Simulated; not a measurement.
**Charge state −2 of Pt_Si in Si3N4 (P6_3/m)**

Aim: the structure, spin and electronic states of Pt_Si in Si3N4 (P6_3/m) with charge −2. The model is a cell of 126 host atoms with 1 Si taken out and 1 Pt put in.

Method: plane-wave PAW DFT, PBEsol; relaxation and single points of a defect supercell at fixed charge in a uniform background.

### 1. Starting point

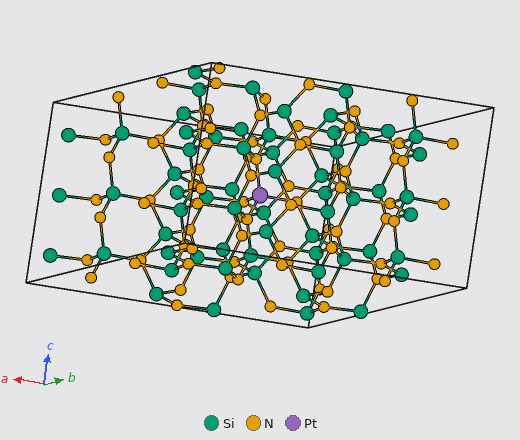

The cell as given, from a free direction (silicon teal, nitrogen orange, platinum purple). Some periodic images of atoms are drawn too.

The cell holds 126 atoms: 53 Si, 72 N and 1 Pt. Cell: a = 13.206 Å, b = 13.206 Å, c = 8.731 Å, α = 90.0°, β = 90.0°, γ = 120.0°. It derives from Si3N4 (space group P6_3/m). Nearest the centre at fractional (0.353, 0.473, 0.583): Pt44 at 0.00 Å, N62 at 1.73 Å, N113 at 1.74 Å, N71 at 1.74 Å, N67 at 1.74 Å, Si86 at 2.91 Å, Si2 at 2.91 Å, Si56 at 3.00 Å. The cell carries charge −2.

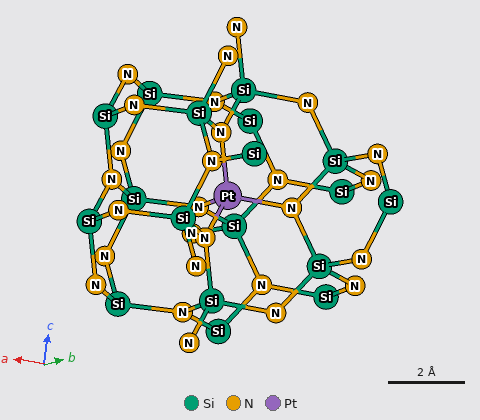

The atoms within 5 Å of the centre.

The host's dielectric constants go in as inputs: (4.29, 4.29, 4.37) for the electrons alone, (8.29, 8.29, 8.25) with the ions, from a response run on this crystal (DFPT, PBEsol) at that run's own cell.

The cell's shortest repeat is 8.7 Å.

Spin is on, and the cell's moment is fixed at 2 μB.

### 2. Relaxation, PBEsol

Each atom starts 0.05 Å or so off its site in a random direction: a symmetric start keeps its symmetry, and would miss off-centre moves and Jahn–Teller distortions. Forces are taken at one point at (¼, ¼, ¼). The cell holds 2 electrons more than the neutral one, with a uniform background that keeps it neutral on the whole. The moment is locked at 2 μB to get this spin state; other moments, where tried, are runs of their own.

Contents of qm2_M2.relax/input.yaml:

```yaml
crystal:
  lattice:
    - [11.43668588, 6.60297367, 0.0]
    - [-11.43668588, 6.60297367, 0.0]
    - [0.0, 0.0, 2.91025578]
  atoms:
    - { symbol: Si, position: [0.01950046, 0.80655545, 0.75] }
    - { symbol: Si, position: [0.3528338, 0.47322211, 0.75] }
    - { symbol: Si, position: [0.68616713, 0.13988878, 0.75] }
    - { symbol: Si, position: [0.21294502, 0.01950046, 0.25] }
    - { symbol: Si, position: [0.54627835, 0.68616713, 0.25] }
    - { symbol: Si, position: [0.87961168, 0.3528338, 0.25] }
    - { symbol: Si, position: [0.13988878, 0.45372165, 0.25] }
    - { symbol: Si, position: [0.47322211, 0.12038832, 0.25] }
    - { symbol: Si, position: [0.80655545, 0.78705498, 0.25] }
    - { symbol: Si, position: [0.19344455, 0.21294502, 0.75] }
    - { symbol: Si, position: [0.52677789, 0.87961168, 0.75] }
    - { symbol: Si, position: [0.86011122, 0.54627835, 0.75] }
    - { symbol: Si, position: [0.12038832, 0.6471662, 0.75] }
    - { symbol: Si, position: [0.45372165, 0.31383287, 0.75] }
    - { symbol: Si, position: [0.78705498, 0.98049954, 0.75] }
    - { symbol: Si, position: [0.31383287, 0.86011122, 0.25] }
    - { symbol: Si, position: [0.6471662, 0.52677789, 0.25] }
    - { symbol: Si, position: [0.98049954, 0.19344455, 0.25] }
    - { symbol: "N", position: [0.0, 0.66666667, 0.75] }
    - { symbol: "N", position: [0.33333333, 0.33333333, 0.75] }
    - { symbol: "N", position: [0.66666667, 0.0, 0.75] }
    - { symbol: "N", position: [0.0, 0.33333333, 0.25] }
    - { symbol: "N", position: [0.33333333, 0.0, 0.25] }
    - { symbol: "N", position: [0.66666667, 0.66666667, 0.25] }
    - { symbol: "N", position: [0.21345843, 0.45653274, 0.75] }
    - { symbol: "N", position: [0.54679176, 0.12319941, 0.75] }
    - { symbol: "N", position: [0.8801251, 0.78986608, 0.75] }
    - { symbol: "N", position: [0.09025902, 0.8801251, 0.25] }
    - { symbol: "N", position: [0.42359235, 0.54679176, 0.25] }
    - { symbol: "N", position: [0.75692569, 0.21345843, 0.25] }
    - { symbol: "N", position: [0.12319941, 0.57640765, 0.25] }
    - { symbol: "N", position: [0.45653274, 0.24307431, 0.25] }
    - { symbol: "N", position: [0.78986608, 0.90974098, 0.25] }
    - { symbol: "N", position: [0.21013392, 0.09025902, 0.75] }
    - { symbol: "N", position: [0.54346726, 0.75692569, 0.75] }
    - { symbol: "N", position: [0.87680059, 0.42359235, 0.75] }
    - { symbol: "N", position: [0.1198749, 0.21013392, 0.25] }
    - { symbol: "N", position: [0.45320824, 0.87680059, 0.25] }
    - { symbol: "N", position: [0.78654157, 0.54346726, 0.25] }
    - { symbol: "N", position: [0.24307431, 0.78654157, 0.75] }
    - { symbol: "N", position: [0.57640765, 0.45320824, 0.75] }
    - { symbol: "N", position: [0.90974098, 0.1198749, 0.75] }
  supercell: [1, 1, 3]
  defects: [{ substitution: { at: 43, symbol: Pt } }]
total_charge: -2
basis:
  ecutwfc: 420
  xc_grid: 2
hamiltonian:
  xc: pbesol
  pseudopotentials: { kind: paw, paw: { folder: soft_1 }, xc_functional: pbe }
kpoints:
  mp_grid: { grid: [1, 1, 1], shift: [0.25, 0.25, 0.25] }
magnetization:
  spin_polarized: true
  initial_magnetization: 2
  spin_locking: { lock_magnetization: hard }
scf:
  occupations: { method: fixed }
  max_iter: 80
output:
  forces: true
  charged_corrections: { epsilon: [4.29, 4.29, 4.37], static_epsilon: [8.29, 8.29, 8.25] }
relax:
  f_tol: 0.02
  max_steps: 80
  random_displacement: { amplitude: 0.05, seed: 7484 }
checkpoint:
  write: "../qm2_M2.relax.run"
  compress: false
  write_wavefunctions: true
  write_every: 100000
```

On the command line:

```sh
$ dft run input.yaml --threads 4 --pin off --max-ram 15073MiB --backend cpu --events-out ev --progress --plain --runs-dir out
```

Numbers of over 12 decimals in the logs are rounded to 6 here.

The log of the run:

```text
[... repeated set-up lines and file paths are left out, and long positions are rounded to six places ...]
Engine: dft, aarch64-unknown-linux-gnu
Pseudopotentials: kind: paw
Pseudopotential: Si, paw, valence charge 4, recommended cutoff 420 eV (normal), soft_1/Si.paw
Pseudopotential: N, paw, valence charge 5, recommended cutoff 420 eV (normal), soft_1/N.paw
Pseudopotential: Pt, paw, valence charge 18, recommended cutoff 420 eV (normal), soft_1/Pt.paw
Functional definition: PBEsol
  exchange = pbesol_x
  correlation = pbesol_c
Crystal: 126 atoms, lattice volume = 1318.628 Å³
Basis set: ecut = 420 eV, 25805 PW (Γ), exchange–correlation on 180×180×120 points (8 copies of the dense FFT grid, shifted against one another)
Bands: 423, of which v1, the nominal top of the filled ones, is band 296 counted from 1 (295 counted from 0)
Symmetry: 1 space group operations
k-points: 1
Non-local potential: Si, projectors of the file, l = 0: 2, l = 1: 2, l = 2: 1
Non-local potential: N, projectors of the file, l = 0: 2, l = 1: 2, l = 2: 1
Non-local potential: Pt, projectors of the file, l = 0: 3, l = 1: 2, l = 2: 2, l = 3: 1
PAW form: soft (Blöchl's): semilocal exchange-correlation on the pseudo side does not see the compensation charge
PAW frozen core: Si, regenerated for the run's functional, and the local potential with it (the file was generated under x = pbe(κ = 0.804, μ = 0.219515), c = pbe(β = 0.066725))
PAW frozen core: N, regenerated for the run's functional, and the local potential with it (the file was generated under x = pbe(κ = 0.804, μ = 0.219515), c = pbe(β = 0.066725))
PAW frozen core: Pt, regenerated for the run's functional, and the local potential with it (the file was generated under x = pbe(κ = 0.804, μ = 0.219515), c = pbe(β = 0.066725))
PAW one-centre angular grid: Si, 110 points (default); XC on 64 Gauss nodes
PAW one-centre angular grid: N, 110 points (default); XC on 64 Gauss nodes
PAW one-centre angular grid: Pt, 590 points (default); XC on 64 Gauss nodes
Initial density: superposition of atomic densities (chi_scale 0.1, normalization cell, long waves kept (reshape's long-wave potential 0.17 eV rms))
Starting moments: Σ|m| = 2 μB on 126 of 126 sites
Initial wavefunctions: pseudopotential atomic-orbital guess
Functional: x = pbesol(κ = 0.804, μ = 0.123457), c = pbesol(β = 0.046)
SCF iter   1: F=—  HF=-72780.915750 eV  |F-HF|=—  |Δ(HF+E_count)|=         —  Δρ=7.42e-2 (↑7.27e-2 ↓7.42e-2)  dr2=3.10e2  dr2_m=5.69e-2  M=2.000 μB ∫|m|=2.001 μB  β_m=0.30  ethr=3.10e-3  ⟨swp⟩=6.0  Hψ=3366  notcnv=0  defer=241
preconditioner: auto → Resta (q_TF=auto, 2.387 Å⁻¹)  ε∞=3.6  [insulator: Δε(μ)=0.067 eV  Ē_g=15.183 eV  n_scr=294 (ndim 8)  ℏωp=24.7 eV  f_vac=0.011  ε∞_Penn≈3.6]
spin=Collinear: Resta preconditioning applied to the charge; magnetization (m = ρ↑ − ρ↓) channel mixes plain (no charge-response kernel on spin).
SCF iter   2: F=—  HF=-72709.497732 eV  |F-HF|=—  |Δ(HF+E_count)|=    7.14e1  Δρ=3.81e-2 (↑3.80e-2 ↓3.81e-2)  dr2=7.72e1  dr2_m=4.09e-1  M=2.000 μB ∫|m|=2.023 μB  β_m=0.42  ethr=3.10e-3  ⟨swp⟩=4.0  Hψ=1481  notcnv=0  defer=248
SCF iter   3: F=—  HF=-72690.050234 eV  |F-HF|=—  |Δ(HF+E_count)|=    1.94e1  Δρ=1.88e-2 (↑1.88e-2 ↓1.68e-2)  dr2=2.28e1  dr2_m=9.14e-2  M=2.000 μB ∫|m|=2.092 μB  β_m=0.41  ethr=3.10e-3  ⟨swp⟩=4.0  Hψ=1484  notcnv=0  defer=247
SCF iter   4: F=—  HF=-72688.416788 eV  |F-HF|=—  |Δ(HF+E_count)|=    1.63e0  Δρ=1.11e-2 (↑1.11e-2 ↓1.05e-2)  dr2=4.07e0  dr2_m=5.08e-2  M=2.000 μB ∫|m|=2.040 μB  β_m=0.58  ethr=3.10e-3  ⟨swp⟩=3.0  Hψ=882  notcnv=0  defer=247
SCF iter   5: F=—  HF=-72687.935665 eV  |F-HF|=—  |Δ(HF+E_count)|=   4.81e-1  Δρ=3.61e-3 (↑3.61e-3 ↓2.88e-3)  dr2=7.30e-1  dr2_m=1.05e-2  M=2.000 μB ∫|m|=2.047 μB  β_m=0.54  ethr=6.87e-4  ⟨swp⟩=2.0  Hψ=866  notcnv=0  defer=250
SCF iter   6: F=—  HF=-72687.868322 eV  |F-HF|=—  |Δ(HF+E_count)|=   6.73e-2  Δρ=1.34e-3 (↑1.34e-3 ↓7.23e-4)  dr2=1.21e-1  dr2_m=3.45e-3  M=2.000 μB ∫|m|=2.047 μB  β_m=0.72  ethr=1.23e-4  ⟨swp⟩=2.5  Hψ=1197  notcnv=0  defer=250
SCF iter   7: F=—  HF=-72687.875852 eV  |F-HF|=—  |Δ(HF+E_count)|=   7.53e-3  Δρ=3.65e-4 (↑3.65e-4 ↓2.92e-4)  dr2=9.84e-3  dr2_m=1.89e-4  M=2.000 μB ∫|m|=2.046 μB  β_m=0.80  ethr=2.04e-5  ⟨swp⟩=3.0  Hψ=883  notcnv=0  defer=250
SCF iter   8: F=—  HF=-72687.880728 eV  |F-HF|=—  |Δ(HF+E_count)|=   4.88e-3  Δρ=2.18e-4 (↑2.18e-4 ↓1.54e-4)  dr2=2.61e-3  dr2_m=8.65e-5  M=2.000 μB ∫|m|=2.044 μB  β_m=0.81  ethr=1.66e-6  ⟨swp⟩=3.0  Hψ=1132  notcnv=0  defer=250
SCF iter   9: F=—  HF=-72687.880933 eV  |F-HF|=—  |Δ(HF+E_count)|=   2.04e-4  Δρ=1.13e-4 (↑1.13e-4 ↓7.25e-5)  dr2=6.84e-4  dr2_m=2.56e-5  M=2.000 μB ∫|m|=2.043 μB  β_m=0.79  ethr=4.41e-7  ⟨swp⟩=2.0  Hψ=1180  notcnv=0  defer=250
SCF iter  10: F=—  HF=-72687.881037 eV  |F-HF|=—  |Δ(HF+E_count)|=   1.05e-4  Δρ=4.43e-5 (↑4.43e-5 ↓3.00e-5)  dr2=1.30e-4  dr2_m=4.69e-6  M=2.000 μB ∫|m|=2.043 μB  β_m=0.80  ethr=1.16e-7  ⟨swp⟩=2.5  Hψ=1058  notcnv=0  defer=250
SCF iter  11: F=—  HF=-72687.881082 eV  |F-HF|=—  |Δ(HF+E_count)|=   4.52e-5  Δρ=1.65e-5 (↑1.65e-5 ↓1.11e-5)  dr2=1.63e-5  dr2_m=6.16e-7  M=2.000 μB ∫|m|=2.043 μB  β_m=0.80  ethr=2.19e-8  ⟨swp⟩=3.0  Hψ=1063  notcnv=0  defer=250
SCF iter  12: F=-72687.881085 eV  HF=-72687.881086 eV  |F-HF|=1.62e-6  |Δ(HF+E_count)|=   3.74e-6  Δρ=7.46e-6 (↑7.46e-6 ↓6.46e-6)  dr2=2.63e-6  dr2_m=2.74e-8  M=2.000 μB ∫|m|=2.043 μB  ethr=1.69e-9  ⟨swp⟩=4.5  Hψ=2169  notcnv=0
SCF 1 converged in 12 iterations: F = -72687.881085 eV  dr2 = 2.63e-6
  greatest PAW one-centre occupation: 1.000 electrons in one spin orbital (limit 2), on the Pt atom at site 43 (counted from 0), in its partial waves of l = 0
relax step   1: F+E_penalty+E_count = -72687.88108453 eV  Δ(F+E_penalty+E_count) = +0.000e0 eV  max|allowed force component| = 1.457e1 eV/Å  Δτ_max = 0.0000 Å  (12 SCF iters, dr2 threshold 1.00e-5 eV, accepted)
[... the SCF cycles and remarks between the steps are left out from here to the last step ...]
relax step   2: F+E_penalty+E_count = -72696.44708802 eV  Δ(F+E_penalty+E_count) = -8.566e0 eV  max|allowed force component| = 5.543e0 eV/Å  Δτ_max = 0.1992 Å  (7 SCF iters, dr2 threshold 1.00e-4 eV, accepted)
relax step   3: F+E_penalty+E_count = -72699.42094232 eV  Δ(F+E_penalty+E_count) = -2.974e0 eV  max|allowed force component| = 1.187e0 eV/Å  Δτ_max = 0.1911 Å  (7 SCF iters, dr2 threshold 1.00e-4 eV, accepted)
relax step   4: F+E_penalty+E_count = -72699.24829821 eV  Δ(F+E_penalty+E_count) = +1.726e-1 eV  max|allowed force component| = 1.650e0 eV/Å  Δτ_max = 0.2000 Å  (7 SCF iters, dr2 threshold 8.81e-5 eV, rejected (line search))
[...]
relax step  10: F+E_penalty+E_count = -72699.81425840 eV  Δ(F+E_penalty+E_count) = -2.747e-2 eV  max|allowed force component| = 5.947e-1 eV/Å  Δτ_max = 0.1110 Å  (6 SCF iters, dr2 threshold 9.87e-5 eV, accepted)
relax step  11: F+E_penalty+E_count = -72699.81886106 eV  Δ(F+E_penalty+E_count) = -4.603e-3 eV  max|allowed force component| = 4.955e-1 eV/Å  Δτ_max = 0.0083 Å  (4 SCF iters, dr2 threshold 1.00e-4 eV, accepted)
relax step  12: F+E_penalty+E_count = -72699.73461955 eV  Δ(F+E_penalty+E_count) = +8.424e-2 eV  max|allowed force component| = 8.767e-1 eV/Å  Δτ_max = 0.1912 Å  (7 SCF iters, dr2 threshold 1.00e-4 eV, rejected (line search))
relax step  13: F+E_penalty+E_count = -72699.82179338 eV  Δ(F+E_penalty+E_count) = -2.932e-3 eV  max|allowed force component| = 3.806e-1 eV/Å  Δτ_max = 0.0918 Å  (10 SCF iters, accepted)
relax step  14: F+E_penalty+E_count = -72699.84207171 eV  Δ(F+E_penalty+E_count) = -2.028e-2 eV  max|allowed force component| = 7.735e-2 eV/Å  Δτ_max = 0.0370 Å  (5 SCF iters, dr2 threshold 8.54e-5 eV, accepted)
relax step  15: F+E_penalty+E_count = -72699.84371736 eV  Δ(F+E_penalty+E_count) = -1.646e-3 eV  max|allowed force component| = 2.972e-2 eV/Å  Δτ_max = 0.0043 Å  (7 SCF iters, accepted)
SCF iter   1: F=—  HF=-72699.844575 eV  |F-HF|=—  |Δ(HF+E_count)|=         —  Δρ=1.30e-4 (↑1.01e-4 ↓1.30e-4)  dr2=4.38e-4  dr2_m=3.01e-5  M=2.000 μB ∫|m|=2.059 μB  β_m=0.30  ethr=9.66e-7  ⟨swp⟩=4.5  Hψ=1609  notcnv=0  defer=250
SCF iter   2: F=—  HF=-72699.844487 eV  |F-HF|=—  |Δ(HF+E_count)|=   8.85e-5  Δρ=9.18e-5 (↑7.08e-5 ↓9.18e-5)  dr2=2.06e-4  dr2_m=1.58e-5  M=2.000 μB ∫|m|=2.059 μB  β_m=0.62  ethr=7.39e-8  ⟨swp⟩=2.0  Hψ=868  notcnv=0  defer=244
SCF iter   3: F=—  HF=-72699.844456 eV  |F-HF|=—  |Δ(HF+E_count)|=   3.07e-5  Δρ=1.84e-5 (↑1.56e-5 ↓1.84e-5)  dr2=1.31e-5  dr2_m=3.76e-7  M=2.000 μB ∫|m|=2.059 μB  β_m=0.57  ethr=3.48e-8  ⟨swp⟩=2.0  Hψ=1193  notcnv=0  defer=244
SCF iter   4: F=—  HF=-72699.843983 eV  |F-HF|=—  |Δ(HF+E_count)|=   4.73e-4  Δρ=6.35e-6 (↑5.44e-6 ↓6.35e-6)  dr2=1.12e-6  dr2_m=6.98e-8  M=2.000 μB ∫|m|=2.059 μB  β_m=0.71  ethr=2.21e-9  ⟨swp⟩=2.0  Hψ=1192  notcnv=0  defer=244
SCF iter   5: F=—  HF=-72699.843983 eV  |F-HF|=—  |Δ(HF+E_count)|=   6.60e-8  Δρ=2.21e-6 (↑1.64e-6 ↓2.21e-6)  dr2=1.99e-7  dr2_m=9.29e-9  M=2.000 μB ∫|m|=2.059 μB  β_m=0.70  ethr=1.89e-10  ⟨swp⟩=2.0  Hψ=1192  notcnv=0  defer=244
SCF iter   6: F=-72699.843983 eV  HF=-72699.843983 eV  |F-HF|=8.92e-9  |Δ(HF+E_count)|=   4.16e-9  Δρ=8.13e-7 (↑6.80e-7 ↓8.13e-7)  dr2=3.11e-8  dr2_m=6.76e-10  M=2.000 μB ∫|m|=2.059 μB  ethr=1.69e-11  ⟨swp⟩=4.0  Hψ=2139  notcnv=0
SCF 16 converged in 6 iterations: F = -72699.843983 eV  dr2 = 3.11e-8
relax step  16: F+E_penalty+E_count = -72699.84398335 eV  Δ(F+E_penalty+E_count) = -2.660e-4 eV  max|allowed force component| = 6.605e-3 eV/Å  Δτ_max = 0.0036 Å  (6 SCF iters, accepted)
NSCF: frozen V_eff on 1 k-points
the band table was solved once a step of the walk had ended and its energy, with any forces and stress, was formed, with the checks that follow a solve (4265 applications of the Hamiltonian). They found nothing against the state; [...]
SCF converged after 6 iterations
Stability checked in part: among states of this total moment the steps that led to this state did not find it unstable. No probe was made; neither looks for a lower state of another moment (fixed_total_moment; see scf.lower_state_search)
Magnetization: 2.0000 μB (297.0000 up, 295.0000 down)
Absolute magnetization: 2.0603 μB (∫|ρ↑−ρ↓|, with the PAW one-centre terms)
Spin contamination: 0.0025 ħ² per cell (⟨S²⟩ above its minimum at these occupations)
Per-site moments (μB) at R_I (Å): [(9.950979823318383e-5, 0.712258), (0.00430891, 0.701403), (3.1594045846841e-5, 0.712124), [... 123 left out ...]
Free energy (F): -72699.843983 eV
Harris-Foulkes:  -72699.843983 eV  (|F-HF|=8.92e-9)
Internal energy: -72699.843983 eV  (E = F + TS)
E sigma→0 (E₀):  -72699.843983 eV
Fermi energy:    9.960888 (↑ 9.960888, ↓ 9.514135) eV
--- Per-component energies (eV) ---
  E_band       = 208.954821
  E_kinetic    = 12549.010397
  E_local      = -21438.206166  (includes V_loc(G=0)·N_el)
  E_nonlocal   = 3869.903457
  E_hartree    = 7766.132729
  E_xc         = -7571.571170
  E_vxc        = -8383.657919  (∫ρ·V_xc dr)
  E_paw        = -44646.864787  (= ΣΔE_a)
  E_vpaw       = -1920.419302  (= ΣTr[D̂ρ^β])
  E_aug_tail   = 0.065847  (compensation charges beyond the density's cutoff)
  E_ewald      = -23232.297152
  E_core_change = 3.982863  (= ΣΔE_core)
  E_smearing   = -0.000000  (= −TS)
  E_closure    = 0.000000  (closes the sum)
  E_deformation_potential = -32.836983  (in the stress; not in F)
  Σ components = -72699.843983   (vs F -72699.843983, Δ=0.00e0)
--- Forces (eV/Å), atoms counted from 1 ---
  atom   1  Si    -0.00128346     0.00027502    -0.00007741
  atom   2  Si     0.00197805     0.00576049     0.00190838
  [... 41 atoms left out ...]
  atom  44  Pt     0.00396463    -0.00115156    -0.00381170
  [... 2 atoms left out ...]
  atom  47  Si     0.00122785     0.00250736     0.00159036
  [... 4 atoms left out ...]
  atom  52  Si    -0.00047832     0.00343328    -0.00050393
  [... 3 atoms left out ...]
  atom  56  Si     0.00118987    -0.00042117     0.00193450
  [... 5 atoms left out ...]
  atom  62  N     -0.00630892     0.00108982    -0.00137350
  [... 4 atoms left out ...]
  atom  67  N     -0.00660451    -0.00535516    -0.00234681
  [... 3 atoms left out ...]
  atom  71  N      0.00390767    -0.00645205    -0.00371619
  [... 14 atoms left out ...]
  atom  86  Si    -0.00085399     0.00166315     0.00263030
  [... 26 atoms left out ...]
  atom 113  N      0.00364885     0.00133815     0.00296851
  [... 13 atoms left out ...]
  max |Σ_I F_I| component: 3.14e-5 eV/Å
--- Charged-cell corrections in eV (Makov–Payne, q = -2.000 e, ε = [8.290, 8.290, 8.250]) ---
  F (periodic)     = -72699.843983  (uncorrected; the corrections below are reported, never added to it)
  E_corr1          = +0.873158  (monopole, q²α_M/2ε̄L, of the cell on which ε is isotropic)
  F Makov-Payne    = -72698.970825  (F + E_corr1; no measured alignment; for a localised charge, not one spread in a band: unchecked)
  no potential alignment in this run, which stands beside a crystal: run the host's input off dft write-host-input, and read the two finished runs by dft place-levels (neither reads a slab, a wire or a sheet, whose cell leaves a vacuum)
--- Band table (eV) ---
  k-point 0 ↑: bands = ["-88.7545", "-43.1597", "-42.9186", "-42.8300", [... 415 left out ...] "17.3181", "17.3417", "17.3626", "17.4020"]
  k-point 0 ↓: bands = ["-88.2938", "-42.5948", "-42.3689", "-42.2794", [... 415 left out ...] "17.3321", "17.3520", "17.3768", "17.4099"]
--- Relaxed structure (16 steps of the walk, 14 accepted, 0 SCFs on fresh bases) ---
  F+E_penalty+E_count = -72699.84398335 eV   max|allowed force component| = 6.605e-3 eV/Å
  atoms:
    - { symbol: Si, position: [0.021006, 0.806664, 0.249519] }
    - { symbol: Si, position: [0.353672, 0.471711, 0.251448] }
    [... 41 atoms left out ...]
    - { symbol: Pt, position: [0.360386, 0.496359, 0.550009] }
    [... 2 atoms left out ...]
    - { symbol: Si, position: [0.557313, 0.691235, 0.411537] }
    [... 4 atoms left out ...]
    - { symbol: Si, position: [0.194040, 0.214196, 0.583251] }
    [... 3 atoms left out ...]
    - { symbol: Si, position: [0.453379, 0.313725, 0.581363] }
    [... 5 atoms left out ...]
    - { symbol: N, position: [0.332358, 0.324154, 0.581192] }
    [... 4 atoms left out ...]
    - { symbol: N, position: [0.190492, 0.441273, 0.590817] }
    [... 3 atoms left out ...]
    - { symbol: N, position: [0.468838, 0.548252, 0.371236] }
    [... 14 atoms left out ...]
    - { symbol: Si, position: [0.348690, 0.473879, 0.914990] }
    [... 26 atoms left out ...]
    - { symbol: N, position: [0.425240, 0.556187, 0.768985] }
    [... 13 atoms left out ...]
```

Wall time 18 min (4 threads of Arm Neoverse V1, shared host); peak memory 5.7 GiB; 71 min of CPU time.

(Part 1 of 2 ends here.)

[Logs are printed without paths, hosts, clocks, repeated set-up lines and the standing remarks that a program may print on its own settings, such as how far it seeks lower states.]

[Hosts, paths, dates, database ids (printed as entryN), source tags and the programs' standing remarks are cut or masked in the printed files.]

[A defect's name tells the site on which it was built; relaxed atoms can leave that site.]

[For some hosts the program warned that the k-mesh of the response run may be too coarse for force constants and the static dielectric constant; such warnings are not shown here.]
